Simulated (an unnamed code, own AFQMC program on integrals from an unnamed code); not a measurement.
# Ge2H4 (singlet): quantum Monte Carlo beside coupled cluster at twist about Ge1–Ge2 = 0.0°, 6-31G, part 2 of 3

unnamed code, Gaussian basis, and an in-house AFQMC program on its integrals; all values are calculated; 6-31G, frozen cores. Earlier steps stand in the parts before.

**11. Phaseless AFQMC, single-determinant trial on RHF**

It reads the integrals that the CCSD(T) run on this determinant wrote.

Run with:

```bash
$ afqmc ham --method phaseless --trial hf --walkers 120 --populations 1 --least-time 40 --time-step 0.005 --steps-per-block 20 --equilibration-blocks 112 --max-blocks 600 --target-error 0.00126 --factor-cut 1e-05 --seed 5904 --taylor-order 6
```

Output:

```text
orbitals 38  electrons 6 6  factors 340 of 628
reference energy -4152.30507827 Eh
CCSD correlation -0.15069128 Eh in 10 cycles, weight of the determinant in the CISD state 0.8528
energy of the start -4152.305078 Eh
 block  time / (1/Eh)  mean weight  energy / Eh
     1     0.100  1.0004  -4152.324454
     2     0.200  1.0008  -4152.339236
     3     0.300  1.0008  -4152.353582
     4     0.400  1.0000  -4152.367409
     5     0.500  1.0006  -4152.378293
     6     0.600  1.0010  -4152.382702
     7     0.700  0.9999  -4152.393638
     8     0.800  1.0022  -4152.400714
     9     0.900  1.0005  -4152.406542
    10     1.000  1.0025  -4152.408745
    18     1.800  1.0008  -4152.431149
    35     3.500  0.9991  -4152.451225
    52     5.200  1.0009  -4152.438216
    69     6.900  1.0001  -4152.465912
    86     8.600  1.0001  -4152.468781
   103    10.300  0.9992  -4152.458110
   120    12.000  0.9997  -4152.445196
   137    13.700  1.0003  -4152.446759
   154    15.400  1.0002  -4152.455570
   171    17.100  0.9996  -4152.445350
   188    18.800  0.9992  -4152.446592
   205    20.500  0.9992  -4152.465913
   222    22.200  0.9994  -4152.453862
   239    23.900  0.9996  -4152.464003
   256    25.600  0.9998  -4152.446658
   273    27.300  1.0006  -4152.456508
   290    29.000  0.9983  -4152.458785
   307    30.700  1.0010  -4152.449315
   324    32.400  1.0003  -4152.471776
   341    34.100  1.0002  -4152.448752
   358    35.800  1.0019  -4152.458568
   375    37.500  0.9985  -4152.443188
   392    39.200  0.9990  -4152.438857
   409    40.900  0.9998  -4152.440823
   426    42.600  1.0004  -4152.459018
   443    44.300  0.9998  -4152.448662
   460    46.000  1.0004  -4152.461426
   477    47.700  0.9991  -4152.459568
   494    49.400  0.9999  -4152.500079
   511    51.100  1.0003  -4152.459632
   528    52.800  1.0002  -4152.441306
   545    54.500  0.9996  -4152.452791
   562    56.200  1.0007  -4152.448628
   579    57.900  1.0000  -4152.447726
   596    59.600  0.9999  -4152.450962
   613    61.300  0.9998  -4152.486185
   630    63.000  0.9993  -4152.446614
   647    64.700  0.9992  -4152.441634
   664    66.400  0.9998  -4152.448287
   681    68.100  1.0008  -4152.446026
   698    69.800  1.0003  -4152.446513
blocks merged  error / Eh  count
     1  0.000470  600
     2  0.000639  300
     4  0.000853  150
     8  0.001116  75
    16  0.001360  37
    32  0.001497  18
    64  0.001888  9
energy -4152.454830 +/- 0.001497 Eh
```

Hardware: 1 thread of Intel Xeon Platinum 8488C (Sapphire Rapids), shared host.

Energy -112994.0522 ± 0.0407 eV. Caveats: constraint bias not in the error. The error still grows with block length (0.0370 to 0.0514 eV), so the bar may be too small.

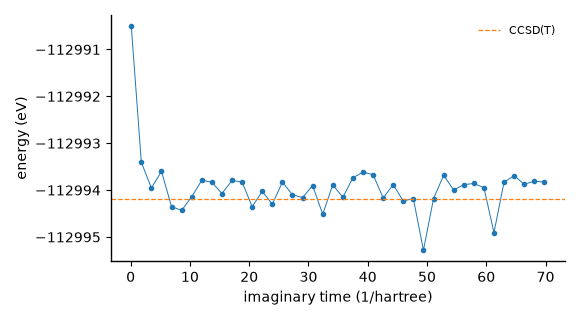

Block energies along the walk.

**12. Free-projection AFQMC, CISD trial on RHF**

It reads the integrals that the CCSD(T) run on this determinant wrote.

Run with:

```bash
$ afqmc ham --method free --trial cisd --walkers 60 --time-step 0.03 --max-blocks 80 --target-error 0.00042 --factor-cut 1e-05 --seed 2798 --times 0,0.21,0.42,0.81,1.2,1.8,2.4,3 --taylor-order 8
```

Output:

```text
orbitals 38  electrons 6 6  factors 340 of 628
reference energy -4152.30507827 Eh
CCSD correlation -0.15069128 Eh in 10 cycles, weight of the determinant in the CISD state 0.8528
repeat  energy at the last time / Eh  error
    10  -4152.460795  0.000666
    20  -4152.460708  0.000443
    30  -4152.460724  0.000376
time / (1/Eh)  energy / Eh  error  mean overlap
  0.00  -4152.455644  0.000313  1.1700
  0.21  -4152.457639  0.000337  1.1550
  0.42  -4152.458166  0.000333  1.1680
  0.81  -4152.459568  0.000393  1.1531
  1.20  -4152.459784  0.000416  1.1608
  1.80  -4152.459980  0.000318  1.1718
  2.40  -4152.460536  0.000409  1.1682
  3.00  -4152.460666  0.000367  1.1892
energy -4152.460666 +/- 0.000367 Eh
```

Energy -112994.2111 ± 0.0100 eV. Caveats: remainder of the start not in the error.

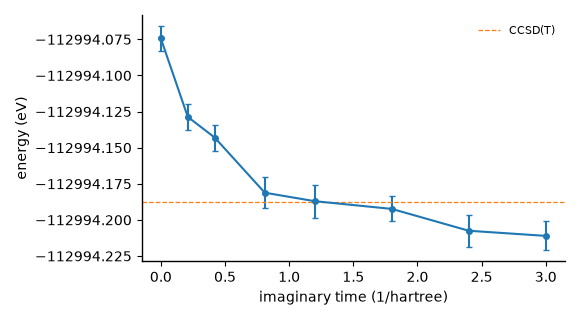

Energy against projection time, with error bars.

**13. Free-projection AFQMC, CISD trial on RHF (settings varied)**

It reads the integrals that the CCSD(T) run on this determinant wrote.

Run with:

```bash
$ afqmc ham --method free --trial cisd --walkers 200 --time-step 0.08 --max-blocks 30 --target-error 0.00084 --factor-cut 1e-05 --seed 930 --times 0.0,0.4,0.8,1.6,2.4 --taylor-order 4
```

Output:

```text
orbitals 38  electrons 6 6  factors 340 of 628
reference energy -4152.30507827 Eh
CCSD correlation -0.15069128 Eh in 10 cycles, weight of the determinant in the CISD state 0.8528
repeat  energy at the last time / Eh  error
    10  -4152.461053  0.000431
    20  -4152.460722  0.000280
    30  -4152.460627  0.000207
time / (1/Eh)  energy / Eh  error  mean overlap
  0.00  -4152.455797  0.000217  1.1712
  0.40  -4152.458131  0.000160  1.1672
  0.80  -4152.459231  0.000156  1.1693
  1.60  -4152.460211  0.000191  1.1669
  2.40  -4152.460627  0.000207  1.1574
energy -4152.460627 +/- 0.000207 Eh
```

Energy -112994.2100 ± 0.0056 eV. Caveats: remainder of the start not in the error.

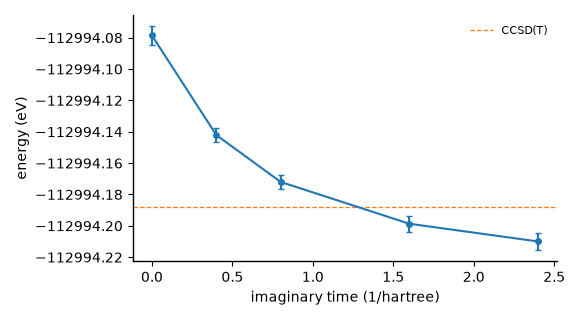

Energy against projection time, with error bars.

**14. Phaseless AFQMC, first-order trial on RHF (settings varied)**

It reads the integrals that the CCSD(T) run on this determinant wrote.

Run with:

```bash
$ afqmc ham --method phaseless --trial mp1 --walkers 10 --populations 1 --least-time 40 --time-step 0.0025 --steps-per-block 25 --equilibration-blocks 160 --max-blocks 960 --target-error 0.00084 --factor-cut 1e-05 --seed 1900 --taylor-order 8
```

Output:

```text
orbitals 38  electrons 6 6  factors 340 of 628
reference energy -4152.30507827 Eh
CCSD correlation -0.15069128 Eh in 10 cycles, weight of the determinant in the CISD state 0.8528
energy of the start -4152.418972 Eh
 block  time / (1/Eh)  mean weight  energy / Eh
     1     0.062  0.9992  -4152.421261
     2     0.125  0.9993  -4152.422669
     3     0.188  1.0013  -4152.424356
     4     0.250  1.0004  -4152.427082
     5     0.312  1.0018  -4152.427919
     6     0.375  1.0006  -4152.429226
     7     0.438  0.9994  -4152.429276
     8     0.500  0.9998  -4152.430164
     9     0.562  0.9996  -4152.435425
    10     0.625  0.9990  -4152.435678
    29     1.812  0.9990  -4152.469854
    57     3.563  1.0008  -4152.458353
    85     5.312  1.0016  -4152.473745
   113     7.063  1.0007  -4152.482150
   141     8.812  1.0010  -4152.448123
   169    10.562  0.9999  -4152.465017
   197    12.312  1.0015  -4152.465794
   225    14.062  1.0000  -4152.468615
   253    15.813  0.9986  -4152.468610
   281    17.562  1.0003  -4152.457689
   309    19.312  0.9990  -4152.467033
   337    21.062  0.9998  -4152.466191
   365    22.812  1.0006  -4152.456610
   393    24.562  0.9973  -4152.447389
   421    26.312  0.9992  -4152.448237
   449    28.062  0.9997  -4152.444393
   477    29.813  0.9995  -4152.447230
   505    31.562  0.9999  -4152.447689
   533    33.312  1.0001  -4152.466474
   561    35.062  1.0006  -4152.450420
   589    36.812  0.9986  -4152.468321
   617    38.562  0.9994  -4152.462422
   645    40.312  0.9994  -4152.469808
   673    42.062  0.9996  -4152.467044
   701    43.812  0.9979  -4152.462798
   729    45.562  0.9983  -4152.459917
   757    47.312  0.9982  -4152.452391
   785    49.062  1.0003  -4152.457393
   813    50.813  1.0008  -4152.456402
   841    52.562  0.9998  -4152.456608
   869    54.312  1.0008  -4152.456503
   897    56.063  1.0008  -4152.464806
   925    57.812  0.9999  -4152.442446
   953    59.562  0.9992  -4152.450583
   981    61.312  1.0012  -4152.464525
  1009    63.062  0.9985  -4152.460816
  1037    64.812  0.9986  -4152.460944
  1065    66.562  1.0006  -4152.472367
  1093    68.312  1.0003  -4152.455185
blocks merged  error / Eh  count
     1  0.000376  960
     2  0.000510  480
     4  0.000686  240
     8  0.000842  120
    16  0.000919  60
    32  0.001038  30
    64  0.000976  15
energy -4152.459495 +/- 0.001038 Eh
```

Hardware: 1 thread of Intel Xeon Platinum 8488C (Sapphire Rapids), shared host.

Energy -112994.1792 ± 0.0282 eV. Caveats: constraint bias not in the error.

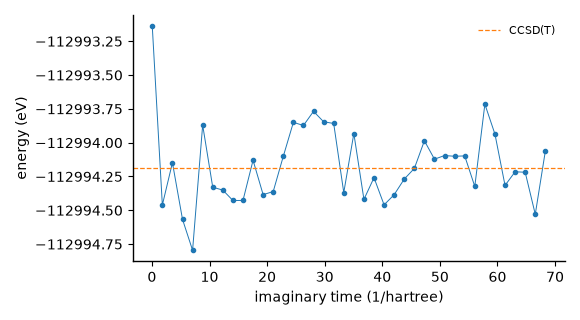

Block energies along the walk.

**15. UHF**

Input file in.yaml:

```yaml
crystal:
  periodic: [false, false, false]
  atoms:
    - {symbol: Ge, position_ang: [-0.048538, 0.000000, 1.132423]}
    - {symbol: Ge, position_ang: [0.048538, 0.000000, -1.132423]}
    - {symbol: H, position_ang: [0.475581, -1.257455, 1.849196]}
    - {symbol: H, position_ang: [0.475581, 1.257455, 1.849196]}
    - {symbol: H, position_ang: [-0.475581, -1.257455, -1.849196]}
    - {symbol: H, position_ang: [-0.475581, 1.257455, -1.849196]}
basis:
  gaussian: {orbitals: 6-31G}
magnetization: {spin_polarized: true, initial_magnetization: 0}
hamiltonian: {xc: hf}
output: {orbitals: {seedname: orbitals}}
```

Run with:

```bash
$ dft run in.yaml --threads 1 --pin off --events-out ev --progress --plain --max-ram 1382MiB
```

Output, shortened:

```text
Functional definition: HF
  name "HF"
  cite "Fock, Z. Phys. 61, 126 (1930) doi:10.1007/BF01340294"
  parent pbe
[...]
628 factors; integrals over basis functions are off by at most 4.0e-4 eV
[...]
mean field -112990.27799475 eV, -4152.3161287459 hartree, gradient 1.2e-5 eV, S^2 0.609345; 3 other end points of the search recorded, 0 dependent functions left out
reference -112990.27799475 eV, -4152.3161287459 hartree; 34, 34 occupied and 32, 32 virtual orbitals, 628 factors
Total energy: -112990.27799475 eV, -4152.3161287459 hartree
```

Run time: 2.6 s. Hardware: 1 thread of Intel Xeon Platinum 8488C (Sapphire Rapids), shared host.

From the report: ⟨S²⟩ of the determinant 0.609 (pure singlet: 0.00). The determinant is far from a pure spin state, so its energy mixes those of several spin states (harmless only where they are near-degenerate, as at dissociation).

**16. CCSD(T) on UHF**

in.yaml, as its differences from that of step 15:

```diff
@@ -12,3 +12,2 @@
 magnetization: {spin_polarized: true, initial_magnetization: 0}
-hamiltonian: {xc: hf}
-output: {orbitals: {seedname: orbitals}}
+correlation: {method: ccsd_t, electrons: outside_noble_gas, hamiltonian_folder: ham}
```

Launched as before.

Output, shortened:

```text
Functional definition: HF
  name "HF"
  cite "Fock, Z. Phys. 61, 126 (1930) doi:10.1007/BF01340294"
  parent pbe
[...]
628 factors; integrals over basis functions are off by at most 4.0e-4 eV
[...]
mean field -112990.27799475 eV, -4152.3161287459 hartree, gradient 3.2e-6 eV, S^2 0.609344; 6 other end points of the search recorded, 0 dependent functions left out
[...]
28 core orbitals not correlated: weight in the atoms' cores, before any rotation towards them, 0.998 or more for the frozen orbitals, at most 0.001 for the correlated occupied ones
reference -112990.27799475 eV, -4152.3161287459 hartree; 6, 6 occupied and 32, 32 virtual orbitals, 628 factors
second order -2.56798634 eV of doubles, -0.00000000 eV of singles
cycle   1  -3.77174431 eV  change    6.8e-8 eV  update   2.5e-6
perturbative correction -0.11631169 eV, -0.0042743758 hartree
Total energy: -112994.16605075 eV, -4152.4590121684 hartree
```

Wall time 7.5 s (1 thread of Intel Xeon Platinum 8488C (Sapphire Rapids), shared host).

From the report: ⟨S²⟩ of the determinant 0.609 (pure singlet: 0.00); correlation -3.8881 eV; T1 0.082; largest double amplitude 0.27. The determinant is far from a pure spin state, so its energy mixes those of several spin states (harmless only where they are near-degenerate, as at dissociation).

This run also writes the integrals to the folder ham.

**17. CCSDT(Q) on UHF**

in.yaml, as its differences from that of step 16:

```diff
@@ -12,2 +12,2 @@
 magnetization: {spin_polarized: true, initial_magnetization: 0}
-correlation: {method: ccsd_t, electrons: outside_noble_gas, hamiltonian_folder: ham}
+correlation: {method: ccsdt_q, electrons: outside_noble_gas}
```

Same command.

Output, shortened:

```text
Functional definition: HF
  name "HF"
  cite "Fock, Z. Phys. 61, 126 (1930) doi:10.1007/BF01340294"
  parent pbe
[...]
1139 factors; integrals over basis functions are off by at most 9.4e-8 eV
[...]
mean field -112990.27884694 eV, -4152.3161600633 hartree, gradient 1.9e-6 eV, S^2 0.609353; 6 other end points of the search recorded, 0 dependent functions left out
[...]
reference -112990.27884694 eV, -4152.3161600633 hartree; 6, 6 occupied and 32, 32 virtual orbitals, 1139 factors
second order -2.56804778 eV of doubles, -0.00000000 eV of singles
cycle   1  -3.14915420 eV  change   -5.8e-1 eV  update   8.5e-2
[...]
cycle  17  -3.92948036 eV  change   -1.4e-7 eV  update   3.4e-7
perturbative correction -0.01010415 eV, -0.0003713205 hartree
Total energy: -112994.21843144 eV, -4152.4609371235 hartree
```

Wall time 31 s (1 thread of Intel Xeon Platinum 8488C (Sapphire Rapids), shared host); peak memory 0.46 GiB.

From the report: ⟨S²⟩ of the determinant 0.609 (pure singlet: 0.00); correlation -3.9396 eV; T1 0.092; largest double amplitude 0.32. The determinant is far from a pure spin state, so its energy mixes those of several spin states (harmless only where they are near-degenerate, as at dissociation).

**18. Phaseless AFQMC, CISD trial on UHF**

It reads the integrals that the CCSD(T) run on this determinant wrote.

Run with:

```bash
$ afqmc ham --method phaseless --trial cisd --walkers 60 --populations 1 --least-time 40 --time-step 0.005 --steps-per-block 50 --equilibration-blocks 28 --max-blocks 300 --target-error 0.00042 --factor-cut 1e-05 --start spin_pure --seed 9296 --release-times 0.24,0.51,0.99,1.62,2.4 --release-step 0.03 --release-every 4 --taylor-order 6
```

Output:

```text
orbitals 38  electrons 6 6  factors 340 of 628
reference energy -4152.31612875 Eh
CCSD correlation -0.13860945 Eh in 13 cycles, weight of the determinant in the CISD state 0.7057
energy of the start -4152.428293 Eh
 block  time / (1/Eh)  mean weight  energy / Eh
     1     0.250  1.0000  -4152.436630
     2     0.500  1.0011  -4152.442643
     3     0.750  0.9984  -4152.446462
     4     1.000  1.0004  -4152.450905
     5     1.250  1.0018  -4152.455325
     6     1.500  1.0007  -4152.458853
     7     1.750  0.9993  -4152.463022
     8     2.000  1.0002  -4152.456169
     9     2.250  0.9992  -4152.455307
    10     2.500  1.0010  -4152.455592
    13     3.250  1.0006  -4152.458530
    17     4.250  0.9988  -4152.458368
    21     5.250  1.0001  -4152.457489
    25     6.250  0.9993  -4152.455682
    29     7.250  0.9982  -4152.460624
    33     8.250  1.0002  -4152.460162
    37     9.250  0.9993  -4152.457910
    41    10.250  0.9997  -4152.460795
    45    11.250  1.0008  -4152.469443
    49    12.250  0.9988  -4152.460110
    53    13.250  1.0004  -4152.465889
    57    14.250  0.9994  -4152.462991
    61    15.250  1.0011  -4152.463832
    65    16.250  0.9995  -4152.465000
    69    17.250  0.9981  -4152.461370
    73    18.250  1.0013  -4152.455861
    77    19.250  1.0006  -4152.465228
    81    20.250  0.9983  -4152.459494
    85    21.250  1.0002  -4152.460375
    89    22.250  0.9999  -4152.455699
    93    23.250  0.9996  -4152.459131
    97    24.250  1.0006  -4152.463390
   101    25.250  0.9997  -4152.458849
   105    26.250  1.0003  -4152.462742
   109    27.250  0.9983  -4152.459240
   113    28.250  1.0011  -4152.460615
   117    29.250  1.0004  -4152.457939
   121    30.250  1.0015  -4152.461839
   125    31.250  1.0007  -4152.460707
   129    32.250  1.0012  -4152.458085
   133    33.250  0.9994  -4152.458870
   137    34.250  1.0007  -4152.465796
   141    35.250  0.9998  -4152.463087
   145    36.250  1.0005  -4152.458118
   149    37.250  1.0005  -4152.460220
   153    38.250  1.0013  -4152.464516
   157    39.250  1.0016  -4152.459175
   161    40.250  0.9990  -4152.464223
   165    41.250  1.0001  -4152.462142
   169    42.250  0.9999  -4152.458977
   173    43.250  0.9996  -4152.461318
   177    44.250  0.9989  -4152.464570
   181    45.250  0.9991  -4152.462831
   185    46.250  0.9996  -4152.459579
blocks merged  error / Eh  count
     1  0.000254  160
     2  0.000321  80
     4  0.000353  40
     8  0.000375  20
    16  0.000302  10
released: time / (1/Eh)  energy / Eh  error  mean overlap
  0.24  -4152.461231  0.000566  1.0097
  0.51  -4152.461308  0.000565  1.0097
  0.99  -4152.461609  0.000548  1.0064
  1.62  -4152.461294  0.000494  0.9975
  2.40  -4152.460638  0.000633  1.0125
energy -4152.461300 +/- 0.000375 Eh
```

Energy -112994.2283 ± 0.0102 eV. Caveats: constraint bias not in the error.

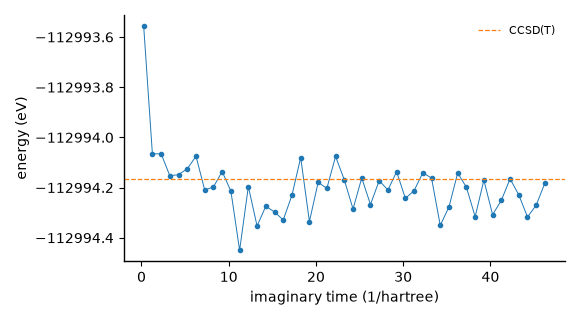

Block energies along the walk.

(Part 2 of 3 ends here.)
